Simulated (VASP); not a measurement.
# A vacancy on the In site in a supercell of InSe, part 4 of 5

Aim: the formation energy and local structure of a vacancy on the In site in InSe. The start is a cell from a database of measured crystal structures.

VASP 6.6.1, plane waves and PAW; the level of theory is named at each step.

So far. Step 6 (Reference Se): The run ended after 17 ionic steps, 0.244 eV below its first step, once forces and stress met EDIFFG = -0.02. Step 6 (Reference Se): Energy at zero smearing: -12.48036 eV.

The database entry behind the starting cell differs from later determinations by our own check (c about 1.7 % long), so it need not match the best structure at ambient conditions.

## Step 7: The defect cell

This step: LDA; plane waves and PAW (In, Se) (VASP 6.6.1).

System of this step: In15Se16. The cell holds 31 atoms: 15 In and 16 Se. Cell: a = 7.974 Å, b = 7.974 Å, c = 16.431 Å, α = 90.0°, β = 90.0°, γ = 120.0°. It derives from InSe. Nearest the centre at fractional (0.333, 0.167, 0.833): Se20 at 2.63 Å, Se22 at 2.63 Å, Se21 at 2.63 Å, In8 at 2.74 Å, In2 at 3.99 Å, In1 at 3.99 Å, In3 at 3.99 Å, Se24 at 4.20 Å.

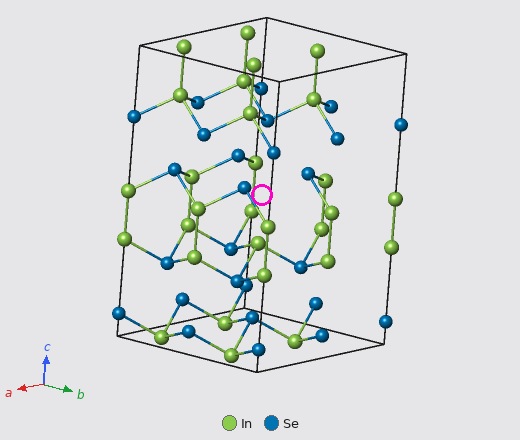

The cell of this step (indium green, selenium blue). A ring marks the centre wherever it is empty. Bonds to atoms that aren't drawn are left out. Some periodic images of atoms are drawn too.

The host is treated as a metal, since its gap is under 0.3 eV or closed. The run keeps 6 symmetry operations, which cuts the number of k-points but bars distortions that break them. The atoms relax at the host's fixed cell.

The input, INCAR:

```
SYSTEM = In15Se16
PREC = Normal
ENCUT = 300
EDIFF = 1E-05
NELM = 120
ISMEAR = 1
SIGMA = 0.2
LREAL = Auto
ALGO = Fast
GGA = CA
NBANDS = 92
LORBIT = 11
LWAVE = False
LCHARG = .TRUE.
KPAR = 4
LASPH = .TRUE.
IBRION = 2
NSW = 50
ISIF = 2
EDIFFG = -0.03
POTIM = 0.4
MAXMIX = 40
ISYM = 2
```

The input, POSCAR:

```
In15Se16
1.0
    7.9738043390      0.0000000000      0.0000000000
   -3.9869021694      6.9055171224      0.0000000000
    0.0000000000      0.0000000000     16.4312908722
In Se
15 16
Direct
    0.3333333300      0.6666666700      0.8332319300
    0.8333333300      0.1666666700      0.8332319300
    0.8333333300      0.6666666700      0.8332319300
    0.1666666700      0.3333333300      0.3332319300
    0.1666666700      0.8333333300      0.3332319300
    0.6666666700      0.3333333300      0.3332319300
    0.6666666700      0.8333333300      0.3332319300
    0.3333333300      0.1666666700      0.6667680700
    0.3333333300      0.6666666700      0.6667680700
    0.8333333300      0.1666666700      0.6667680700
    0.8333333300      0.6666666700      0.6667680700
    0.1666666700      0.3333333300      0.1667680700
    0.1666666700      0.8333333300      0.1667680700
    0.6666666700      0.3333333300      0.1667680700
    0.6666666700      0.8333333300      0.1667680700
    0.3333333300      0.1666666700      0.4112571000
    0.3333333300      0.6666666700      0.4112571000
    0.8333333300      0.1666666700      0.4112571000
    0.8333333300      0.6666666700      0.4112571000
    0.1666666700      0.3333333300      0.9112571000
    0.1666666700      0.8333333300      0.9112571000
    0.6666666700      0.3333333300      0.9112571000
    0.6666666700      0.8333333300      0.9112571000
    0.3333333300      0.1666666700      0.0887429000
    0.3333333300      0.6666666700      0.0887429000
    0.8333333300      0.1666666700      0.0887429000
    0.8333333300      0.6666666700      0.0887429000
    0.1666666700      0.3333333300      0.5887429000
    0.1666666700      0.8333333300      0.5887429000
    0.6666666700      0.3333333300      0.5887429000
    0.6666666700      0.8333333300      0.5887429000
```

The input, KPOINTS:

```
Automatic mesh
0
Gamma
4 4 2
0 0 0
```

The projector-augmented-wave data sets are In and Se (LDA family, release 64).

Run with:

```sh
> mpirun -np 4 vasp_std
```

Log:

```text
[banner, memory and clock lines left out]
running    4 mpi-ranks, on    1 nodes
[...]
LDA part: xc-table for (Slater(with rela. corr.)+CA(PZ))
 , standard interpolation
 POSCAR, INCAR and KPOINTS ok, starting setup
[...]
entering main loop
       N       E                     dE             d eps       ncg     rms          rms(c)
DAV:   1     0.585397648434E+03    0.58540E+03   -0.36857E+04  1472   0.786E+02
DAV:   2    -0.610542820165E+02   -0.64645E+03   -0.62117E+03  1800   0.162E+02
DAV:   3    -0.129392044310E+03   -0.68338E+02   -0.67462E+02  1744   0.586E+01
DAV:   4    -0.131197110679E+03   -0.18051E+01   -0.17880E+01  1808   0.102E+01
[...]
RMM:  13    -0.126450814749E+03    0.29313E-04   -0.77085E-04  1518   0.555E-02    0.536E-02
RMM:  14    -0.126450830359E+03   -0.15610E-04   -0.18576E-04  1537   0.257E-02    0.130E-02
RMM:  15    -0.126450830849E+03   -0.49061E-06   -0.54505E-05  1273   0.145E-02
   1 F= -.12645083E+03 E0= -.12644746E+03  d E =-.126451E+03
[... from here on, the cycles between the ionic steps are left out ...]
   2 F= -.12652071E+03 E0= -.12651547E+03  d E =-.698805E-01
   5 F= -.12676566E+03 E0= -.12675106E+03  d E =-.177339E+00
   9 F= -.12690142E+03 E0= -.12688799E+03  d E =-.972476E-01
  13 F= -.12696302E+03 E0= -.12695490E+03  d E =-.594437E-01
  17 F= -.12702750E+03 E0= -.12702236E+03  d E =-.205556E-01
  21 F= -.12703798E+03 E0= -.12703462E+03  d E =-.391912E-02
  25 F= -.12704016E+03 E0= -.12703785E+03  d E =-.171757E-02
  29 F= -.12704433E+03 E0= -.12704333E+03  d E =-.203000E-02
  33 F= -.12705420E+03 E0= -.12705519E+03  d E =-.131989E-02
  37 F= -.12708952E+03 E0= -.12709228E+03  d E =-.101937E-02
  41 F= -.12711305E+03 E0= -.12711601E+03  d E =-.899824E-02
  45 F= -.12726827E+03 E0= -.12726939E+03  d E =-.392170E-01
  49 F= -.12745661E+03 E0= -.12745568E+03  d E =-.623977E-01
  50 F= -.12753627E+03 E0= -.12753536E+03  d E =-.142065E+00
[...]
```

It took 33 min on 4 MPI ranks of Intel Xeon Platinum 8488C (Sapphire Rapids), shared host; peak memory 1.6 GiB.

Parts of OUTCAR (step 7):

```text
 k-point     1 :       0.0000    0.0000    0.0000
  band No.  band energies     occupation
    ...
     67       1.8453      2.00001
     68       1.8453      2.00001
     69       1.9651      2.00029
     70       1.9651      2.00029
     71       2.3464      2.05271
     72       3.2493     -0.00001
     73       3.5544     -0.00000
     74       4.0279     -0.00000
     75       4.0329     -0.00000
     76       4.0329     -0.00000
    ...

  Total       -1.9812770     -1.9812770     -2.0030317     -0.0000000      0.0000000      0.0000000
  in kB       -3.5085068     -3.5085068     -3.5470307     -0.0000000      0.0000000      0.0000000
  external PRESSURE =      -3.5213481 kB  Pullay stress =       0.0000000 kB

 POSITION                                       TOTAL-FORCE (eV/Angst)
 -----------------------------------------------------------------------------------
      0.10539      4.66452     13.71079        -0.259851     -0.150025     -0.143846
      5.98035      1.02923     13.71079         0.000000      0.300051     -0.143846
      3.88152      4.66452     13.71079         0.259851     -0.150025     -0.143846
      0.02224      2.28900      5.48871        -0.007977      0.004605     -0.294470
     -1.99345      5.78028      5.48871        -0.000000     -0.009211     -0.294470
      3.96466      2.28900      5.48871         0.007977      0.004605     -0.294470
      1.99345      5.75460      5.40799         0.000000     -0.000000     -0.137728
      1.99345      1.15092     12.06452         0.000000     -0.000000      0.066250
      0.04472      4.62950     10.96748         0.038883      0.022449     -0.052944
      5.98035      1.09929     10.96748        -0.000000     -0.044898     -0.052944
      3.94219      4.62950     10.96748        -0.038883      0.022449     -0.052944
      0.02751      2.28596      2.70704         0.055067     -0.031793      0.229396
     -1.99345      5.78636      2.70704         0.000000      0.063586      0.229396
      3.95940      2.28596      2.70704        -0.055067     -0.031793      0.229396
[...]
-----------------------------------------------------------------------------------
    total drift:                                0.000252     -0.000148     -0.054774

  FREE ENERGIE OF THE ION-ELECTRON SYSTEM (eV)
  ---------------------------------------------------
  free  energy   TOTEN  =      -127.5362745700 eV

  energy  without entropy=     -127.5335370579  energy(sigma->0) =     -127.53536207

[... 6 parts as in an earlier step ...]

[... 13 further parts left out ...]
[key lines of the parts left out:]
E-fermi :   2.5489
```

Relaxation path (22 of 50):

```csv
step,energy less that of the first step (eV),largest force (eV/Å)
1,0.0000,0.5797
3,-0.1375,0.4955
6,-0.2909,0.7773
8,-0.3910,0.3259
10,-0.4527,0.3288
13,-0.5122,0.2479
15,-0.5561,0.2090
17,-0.5767,0.1726
20,-0.5859,0.0413
22,-0.5873,0.1241
24,-0.5893,0.0311
27,-0.5915,0.1082
29,-0.5935,0.1369
31,-0.5980,0.1382
34,-0.6112,0.1562
36,-0.6377,0.4011
38,-0.6413,0.4146
41,-0.6622,0.4754
43,-0.7313,0.4131
45,-0.8174,0.2957
48,-0.9434,0.4080
50,-1.0854,0.3790
```

The atoms that moved most (Å):

```csv
atom,dx,dy,dz,length
In8,0.000,0.000,1.109,1.109
Se20,0.353,-0.204,-0.758,0.861
Se21,0.000,0.408,-0.758,0.861
Se22,-0.353,-0.204,-0.758,0.861
Se28,0.253,-0.146,0.469,0.552
Se30,-0.253,-0.146,0.469,0.552
Se29,0.000,0.292,0.469,0.552
Se23,0.000,0.000,0.174,0.174
```

Final coordinates:

```
In Se
1.0
     7.97380    0.00000    0.00000
    -3.98690    6.90552    0.00000
     0.00000    0.00000   16.43129
In Se
15 16
Direct
  0.35096 0.67548 0.83443
  0.82452 0.14904 0.83443
  0.82452 0.67548 0.83443
  0.16853 0.33147 0.33404
  0.16853 0.83705 0.33404
  0.66295 0.33147 0.33404
  0.66667 0.83333 0.32913
  0.33333 0.16667 0.73424
  0.34081 0.67041 0.66748
  0.82959 0.15919 0.66748
  0.82959 0.67041 0.66748
  0.16897 0.33103 0.16475
  0.16897 0.83793 0.16475
  0.66207 0.33103 0.16475
  0.66667 0.83333 0.16142
  0.33333 0.16667 0.41397
  0.33618 0.66809 0.40869
  0.83191 0.16382 0.40869
  0.83191 0.66809 0.40869
  0.19621 0.30379 0.86511
  0.19621 0.89242 0.86511
  0.60758 0.30379 0.86511
  0.66667 0.83333 0.92185
  0.33333 0.16667 0.08264
  0.33095 0.66548 0.08767
  0.83452 0.16905 0.08767
  0.83452 0.66548 0.08767
  0.18778 0.31222 0.61729
  0.18778 0.87557 0.61729
  0.62444 0.31222 0.61729
  0.66667 0.83333 0.58512
```

The run used up its steps with a largest force of 0.38 eV/Å at its last finished step, so it is continued.

(Continued in part 5 of 5.)

[Lines on the potential files, build, host, timing and source positions are cut from VASP's logs without a mark.]

[Logs are printed without paths, hosts, clocks, repeated set-up lines and the standing remarks that a program may print on its own settings, such as how far it seeks lower states.]

[Hosts, paths, dates, database ids (printed as entryN), source tags and the programs' standing remarks are cut or masked in the printed files.]

[Runs that stopped without an error message from VASP are left out.]

[In band tables of VASP the shares of atoms and orbitals are scaled to a sum of 1 inside the atoms' spheres.]
